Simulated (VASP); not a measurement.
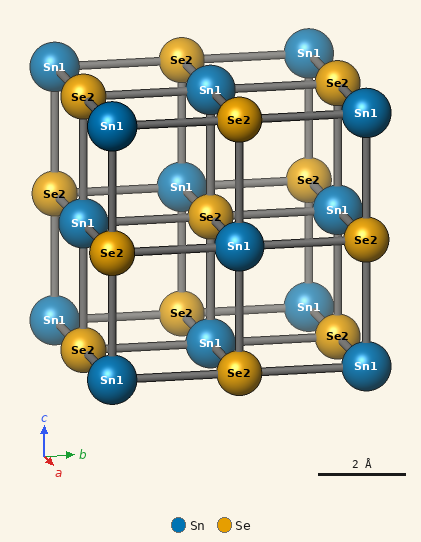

The input geometry (ball-and-stick view of the cell 4 times as large as that of the calculation, set on its symmetry axes, seen slightly off an axis; atoms are numbered from 1 in the order of the input). Near neighbours in the crystal (not all of them lie inside the picture): Sn has 6 Se at 3.01 Å; Se has 6 Sn at 3.01 Å.

Run report: SnSe, dielectric calculation

System: SnSe (Fm-3m, 2 atoms in the cell).
Method: Kohn-Sham DFT of a periodic cell, LDA, VASP PAW LDA potentials, recommended, no spin polarisation (VASP 6.6.1).

The structure derives from an entry of the Crystallography Open Database. It belongs to a series of runs on one base structure; here: grid = ENCUT=650 k=9x9x9 EDIFF=1e-08 PREC=Accurate LREAL=False SIGMA=0.01.

**OSZICAR**
```
N       E                     dE             d eps       ncg     rms          rms(c)
DAV:   1     0.141583067991E+03    0.14158E+03   -0.11395E+04   992   0.202E+03
DAV:   2     0.383713824554E+01   -0.13775E+03   -0.13515E+03  1076   0.440E+02
DAV:   3    -0.930870198143E+01   -0.13146E+02   -0.12858E+02  1268   0.111E+02
DAV:   4    -0.965396297261E+01   -0.34526E+00   -0.34518E+00  1052   0.201E+01
DAV:   5    -0.966472703682E+01   -0.10764E-01   -0.10764E-01  1448   0.350E+00    0.313E+00
DAV:   6    -0.947727666904E+01    0.18745E+00   -0.50271E-01  1394   0.489E+00    0.189E+00
DAV:   7    -0.947110753191E+01    0.61691E-02   -0.66853E-02  1072   0.135E+00    0.897E-01
DAV:   8    -0.946969068980E+01    0.14168E-02   -0.62519E-03  1118   0.828E-01    0.763E-02
DAV:   9    -0.946953602874E+01    0.15466E-03   -0.98461E-04  1372   0.274E-01    0.453E-02
DAV:  10    -0.946954566740E+01   -0.96387E-05   -0.72504E-05  1070   0.612E-02    0.109E-02
[... 125 further cycles ...]
RMM:   5    -0.834406937235E+01   -0.39165E-01   -0.11475E-02  3845   0.810E-01    0.941E-02
RMM:   6    -0.834761864937E+01   -0.35493E-02   -0.10695E-03  3982   0.224E-01    0.573E-02
RMM:   7    -0.834956765523E+01   -0.19490E-02   -0.18954E-04  3623   0.893E-02    0.889E-03
RMM:   8    -0.835014135129E+01   -0.57370E-03   -0.33333E-05  3858   0.392E-02    0.679E-03
RMM:   9    -0.835006827532E+01    0.73076E-04   -0.18622E-04  3811   0.121E-02    0.656E-04
RMM:  10    -0.835006994391E+01   -0.16686E-05   -0.92400E-07  4226   0.415E-03    0.363E-04
RMM:  11    -0.835006286262E+01    0.70813E-05   -0.72251E-06  4170   0.110E-03    0.204E-04
RMM:  12    -0.835006198583E+01    0.87679E-06    0.22796E-06  3923   0.345E-04    0.474E-05
RMM:  13    -0.835005992076E+01    0.20651E-05   -0.31159E-07  2488   0.125E-04    0.263E-05
RMM:  14    -0.835005961328E+01    0.30748E-06    0.42831E-07   985   0.684E-05    0.359E-06
```

**Parts of OUTCAR**
```
PREC = Accurate
   ENCUT = 650
   EDIFF = 1E-8
   ISMEAR = 0
   LREAL = False
   LASPH = True
   NELM = 100
   ISIF = 2
   GGA = CA
   LEPSILON = True

 Found     35 irreducible k-points:

 Following reciprocal coordinates:
            Coordinates               Weight
  0.000000  0.000000  0.000000      1.000000
  0.111111  0.000000  0.000000      8.000000
  0.222222  0.000000  0.000000      8.000000
  0.333333  0.000000  0.000000      8.000000
  0.444444  0.000000  0.000000      8.000000
  0.111111  0.111111  0.000000      6.000000
   k-points           NKPTS =     35   k-points in BZ     NKDIM =     35   number of bands    NBANDS=     14
   number of dos      NEDOS =    301   number of ions     NIONS =      2
   total plane-waves  NPLWV =  46656
   dimension x,y,z NGX =    36 NGY =   36 NGZ =   36
   dimension x,y,z NGXF=    72 NGYF=   72 NGZF=   72
   ions per type =               1   1
   NGX,Y,Z   is equivalent  to a cutoff of  14.06, 14.06, 14.06 a.u.
   NGXF,Y,Z  is equivalent  to a cutoff of  28.12, 28.12, 28.12 a.u.
 SYSTEM =  unknown system
   PREC   = accura    normal or accurate (medium, high low for compatibility)
   ISTART =      0    job   : 0-new  1-cont  2-samecut
   ICHARG =      2    charge: 1-file 2-atom 10-const
   ISPIN  =      1    spin polarized calculation?
   LNONCOLLINEAR =      F non collinear calculations
   LSORBIT =      F    spin-orbit coupling
   LASPH  =      T    aspherical Exc in radial PAW
   ENCUT  =  650.0 eV  47.77 Ry    6.91 a.u.   8.85  8.85  8.85*2*pi/ulx,y,z
   NELM   =    100;   NELMIN=  2; NELMDL= -5     # of ELM steps
   EDIFF  = 0.1E-07   stopping-criterion for ELM
   LREAL  =      F    real-space projection
   EDIFFG = 0.1E-06   stopping-criterion for IOM
   NSW    =      0    number of steps for IOM
   IBRION =     -1    ionic relax: 0-MD 1-quasi-New 2-CG
   NFREE  =      0    steps in history (QN), initial steepest desc. (CG)
   ISIF   =      2    stress and relaxation
   ISYM   =      2    0-nonsym 1-usesym 2-fastsym
   POTIM  = 0.5000    time-step for ionic-motion
   TEBEG  =    0.0;   TEEND  =   0.0 temperature during run
   PSTRESS=    0.0 pullay stress
   NELECT =      20.0000    total number of electrons
   NUPDOWN=      -1.0000    fix difference up-down
   EMIN   =  10.00;   EMAX   =-10.00  energy-range for DOS
   EFERMI =   0.00;   METHOD = LEGACY
   ISMEAR =     0;   SIGMA  =   0.01  broadening in eV -4-tet -1-fermi 0-gaus
   EFERMI_NEDOS =   21; number of points for ismear=-14 and -15
   IALGO  =     38    algorithm
   IMIX   =      4    mixing-type and parameters
     AMIX     =   0.40;   BMIX     =  1.00
     AMIX_MAG =   1.60;   BMIX_MAG =  1.00
  volume/ion in A,a.u.               =      27.27       184.03
  Fermi-wavevector in a.u.,A,eV,Ry     =   1.171768  2.214321 18.681350  1.373040
  Thomas-Fermi vector in A             =   2.308207
   LORBIT       =      0    0 simple, 1 ext, 2 COOP (PROOUT), +10 PAW based schemes
   GGA     = CA    functional components
   LHFCALC =     F    Hartree Fock is set to
   AEXX    =    0.0000 exact exchange contribution
   IVDW    =     0    specifies the selected vdW correction
   LEPSILON=     T    determine dielectric tensor
   LRPA    =     F    only Hartree local field effects (RPA)
 non-spin polarized calculation
 Gauss-broadening in eV      SIGMA  =   0.01
  energy-cutoff  :      650.00
  volume of cell :       54.54
 maximum number of plane-waves:      2085
   NGX = 17   NGY = 17   NGZ = 17

--------------------------------------- Ionic step        1  -------------------------------------------

 number of electron      19.9999999 magnetization

 E-fermi :   5.3899     XC(G=0):  -9.8812     alpha+bet :-10.6307

 val. band max:        5.3198817563   @ k =  -0.3333   0.1111   0.0000
 cond. band min:       5.8902009175   @ k =  -0.3333   0.1111   0.0000
 fundamental gap:      0.5703191612
 Fermi energy:         5.3898817545

 k-point     1 :       0.0000    0.0000    0.0000
  band No.  band energies     occupation
      1     -16.0698      2.00000
      2     -16.0698      2.00000
      3     -16.0679      2.00000
      4     -16.0679      2.00000
      5     -16.0679      2.00000
      6      -8.4409      2.00000
      7       0.2414      2.00000
      8       3.2625      2.00000
      9       3.2625      2.00000
     10       3.2625      2.00000
     11       9.6433      0.00000
     12       9.6433      0.00000
     13       9.6433      0.00000
     14      11.2887      0.00000

 k-point     2 :       0.1111    0.0000    0.0000
  band No.  band energies     occupation
      1     -16.0705      2.00000
      2     -16.0705      2.00000
      3     -16.0676      2.00000
      4     -16.0666      2.00000
      5     -16.0666      2.00000
      6      -8.3538      2.00000
      7      -0.2111      2.00000
      8       3.2786      2.00000
      9       3.2786      2.00000
     10       3.6158      2.00000
     11       8.9279      0.00000
     12       9.0578      0.00000
     13       9.0578      0.00000
     14      11.2379      0.00000

 k-point     3 :       0.2222    0.0000    0.0000
  band No.  band energies     occupation
      1     -16.0728      2.00000
      2     -16.0728      2.00000
      3     -16.0668      2.00000
      4     -16.0627      2.00000
      5     -16.0627      2.00000
      6      -8.1128      2.00000
      7      -1.1309      2.00000
      8       3.3328      2.00000
      9       3.3328      2.00000
     10       4.2541      2.00000
     11       7.7669      0.00000
     12       8.0420      0.00000
     13       8.0420      0.00000
     14      11.3916      0.00000

 k-point     4 :       0.3333    0.0000    0.0000
  band No.  band energies     occupation
      1     -16.0755      2.00000
      2     -16.0755      2.00000
      3     -16.0660      2.00000
      4     -16.0583      2.00000
      5     -16.0583      2.00000
      6      -7.7909      2.00000
      7      -2.0308      2.00000
      8       3.4238      2.00000
      9       3.4238      2.00000
     10       4.8060      2.00000
     11       6.7785      0.00000
     12       7.1765      0.00000
     13       7.1765      0.00000
     14      12.1147      0.00000

 k-point     5 :       0.4444    0.0000    0.0000
  band No.  band energies     occupation
      1     -16.0773      2.00000
      2     -16.0773      2.00000
      3     -16.0655      2.00000
      4     -16.0553      2.00000
      5     -16.0553      2.00000
      6      -7.5399      2.00000
      7      -2.6002      2.00000
      8       3.5073      2.00000
      9       3.5073      2.00000
     10       5.2304      2.00000
     11       6.0910      0.00000
     12       6.6776      0.00000
     13       6.6776      0.00000
     14      13.2602      0.00000

 k-point     6 :       0.1111    0.1111    0.0000
  band No.  band energies     occupation
      1     -16.0721      2.00000
      2     -16.0688      2.00000
      3     -16.0687      2.00000
      4     -16.0658      2.00000
      5     -16.0658      2.00000
      6      -8.3247      2.00000
      7      -0.2715      2.00000
      8       3.0556      2.00000
      9       3.0556      2.00000
     10       4.0814      2.00000
     11       7.9114      0.00000
     12       9.5490      0.00000
     13       9.5490      0.00000
     14      10.5368      0.00000

 [... further k-points ...]

  FORCE on cell =-STRESS in cart. coord.  units (eV):
  Direction    XX          YY          ZZ          XY          YZ          ZX
  --------------------------------------------------------------------------------------
  -------------------------------------------------------------------------------------
  Total       -1.0746033     -1.0746033     -1.0746033      0.0000000     -0.0000000     -0.0000000
  in kB      -31.5667061    -31.5667061    -31.5667061      0.0000000     -0.0000000     -0.0000000
  external PRESSURE =     -31.5667061 kB  Pullay stress =       0.0000000 kB

 VOLUME and BASIS-vectors are now :
 -----------------------------------------------------------------------------
  energy-cutoff  :      650.00
  volume of cell :       54.54
      direct lattice vectors                 reciprocal lattice vectors
     0.000000000  3.010000000  3.010000000    -0.166112957  0.166112957  0.166112957
     3.010000000  0.000000000  3.010000000     0.166112957 -0.166112957  0.166112957
     3.010000000  3.010000000  0.000000000     0.166112957  0.166112957 -0.166112957

 POSITION                                       TOTAL-FORCE (eV/Angst)
 -----------------------------------------------------------------------------------
      0.00000      0.00000      0.00000         0.000000     -0.000000      0.000000
      3.01000      3.01000      3.01000        -0.000000      0.000000     -0.000000
 -----------------------------------------------------------------------------------
    total drift:                               -0.000000      0.000000      0.000000

  FREE ENERGIE OF THE ION-ELECTRON SYSTEM (eV)
  ---------------------------------------------------
  free  energy   TOTEN  =        -9.4695460248 eV

  energy  without entropy=       -9.4695460248  energy(sigma->0) =       -9.46954602

 HEAD OF MICROSCOPIC STATIC DIELECTRIC TENSOR (INDEPENDENT PARTICLE, excluding Hartree and local field effects)
 ------------------------------------------------------
          56.589586     0.000000     0.000000
           0.000000    56.589586     0.000000
           0.000000     0.000000    56.589586
 ------------------------------------------------------

 Free energy of the ion-electron system (eV)
  ---------------------------------------------------
  ---------------------------------------------------
  free energy    TOTEN  =        -8.35006754 eV

  energy without entropy =       -8.35006754

------------------------ aborting loop because EDIFF is reached ----------------------------------------

--------------------------------------- Ionic step        2  -------------------------------------------

------------------------ aborting loop because EDIFF is reached ----------------------------------------

--------------------------------------- Ionic step        3  -------------------------------------------

 Free energy of the ion-electron system (eV)
  ---------------------------------------------------
  ---------------------------------------------------
  free energy    TOTEN  =        -8.35005961 eV

  energy without entropy =       -8.35005961

------------------------ aborting loop because EDIFF is reached ----------------------------------------

 PIEZOELECTRIC TENSOR FIELD DIRECTION 3  (e Angst)
 -----------------------------------------------------------------------------
     0.05496  0.00000  0.00000           (  0.00001  0.00000  0.00000)
     0.00000  0.05496 -0.00000           (  0.00000  0.00001  0.00000)
     0.00000 -0.00000 -0.07419           (  0.00000  0.00000  0.00000)

 PIEZOELECTRIC TENSOR FIELD DIRECTION 3  (C/m^2)
 -----------------------------------------------------------------------------
     0.01615  0.00000  0.00000
     0.00000  0.01615 -0.00000
     0.00000 -0.00000 -0.02179

 MACROSCOPIC STATIC DIELECTRIC TENSOR (including local field effects in DFT)
 ------------------------------------------------------
          54.811929    -0.000000    -0.000000
           0.000000    54.811929    -0.000000
           0.000000     0.000000    54.811929
 ------------------------------------------------------

 PIEZOELECTRIC TENSOR (including local field effects)  for field in x, y, z        (e  Angst)
          XX          YY          ZZ          XY          YZ          ZX
  --------------------------------------------------------------------------------
  x     0.00000     0.00000     0.00000     0.00000     0.00000     0.00000
  y     0.00000     0.00000     0.00000     0.00000     0.00000     0.00000
  z     0.00000     0.00000     0.00000     0.00000     0.00000     0.00000

 PIEZOELECTRIC TENSOR (including local field effects)  for field in x, y, z        (C/m^2)
          XX          YY          ZZ          XY          YZ          ZX
  --------------------------------------------------------------------------------
  x     0.00000     0.00000     0.00000     0.00000     0.00000     0.00000
  y     0.00000     0.00000     0.00000     0.00000     0.00000     0.00000
  z     0.00000     0.00000     0.00000     0.00000     0.00000     0.00000

 BORN EFFECTIVE CHARGES (including local field effects) (in |e|, cummulative output)
 ---------------------------------------------------------------------------------
 ion    1
    1     5.66673     0.00000     0.00000
    2     0.00000     5.66673     0.00000
    3     0.00000     0.00000     5.66673
 ion    2
    1    -5.66673     0.00000     0.00000
    2     0.00000    -5.66673     0.00000
    3     0.00000     0.00000    -5.66673
```

**CONTCAR**
```
SnSe
   1.00000000000000
     0.0000000000000000    3.0099999999999998    3.0099999999999998
     3.0099999999999998    0.0000000000000000    3.0099999999999998
     3.0099999999999998    3.0099999999999998    0.0000000000000000
  Sn              Se
     1     1
Direct
     0.0000000000000000    0.0000000000000000    0.0000000000000000
     0.5000000000000000    0.5000000000000000    0.5000000000000000

  0.00000000E+00  0.00000000E+00  0.00000000E+00
  0.00000000E+00  0.00000000E+00  0.00000000E+00
```

This output came from the following input.

**INCAR**
```
PREC     = Accurate       # precision mode
ENCUT    = 650            # plane-wave cutoff, eV
EDIFF    = 1E-8           # SCF threshold, eV
ISMEAR   = 0              # smearing method
SIGMA    = 0.01           # smearing width, eV
LREAL    = False          # projectors in reciprocal space
LASPH    = True           # aspherical terms in the spheres
NELM     = 100            # most SCF steps
ALGO     = Normal         # electronic algorithm
ISIF     = 2              # what is computed and relaxed
LWAVE    = False          # write WAVECAR
LCHARG   = False          # write CHGCAR
GGA      = CA             # functional
LEPSILON = True           # dielectric tensor by DFPT
```

**KPOINTS**
```
Automatic mesh
0
Gamma
  9 9 9
```

**POSCAR**
```
SnSe
1.0
    0.0000000000      3.0100000000      3.0100000000
    3.0100000000      0.0000000000      3.0100000000
    3.0100000000      3.0100000000      0.0000000000
Sn Se
1 1
Direct
    0.0000000000      0.0000000000      0.0000000000
    0.5000000000      0.5000000000      0.5000000000
```

Launched with:
```bash
cat potpaw_LDA.64/Sn_d/POTCAR potpaw_LDA.64/Se/POTCAR > POTCAR
mpirun -np 1 vasp_std > vasp.out
```

**Results in brief**

```tsv
quantity	value
outcome	converged
space group (tolerance 0.01 Å)	Fm-3m (225)
electrons treated	20
Fermi energy of the self-consistent step	5.390 eV
gap on the k-point mesh	0.57 eV
ε∞ (xx, yy, zz)	54.81, 54.81, 54.81
hardware	1 thread of Intel Xeon @ 2.50GHz (Skylake/Cascade Lake), 64 GiB of memory available, shared host
wall time	7.8 min
peak memory	0.37 GiB
```

**Notes**

Settings chosen away from the usual ones: grid = ENCUT=650 k=9x9x9 EDIFF=1e-08 PREC=Accurate LREAL=False SIGMA=0.01. The settings depart from the standard set-up of this series, which can bear on the numbers.
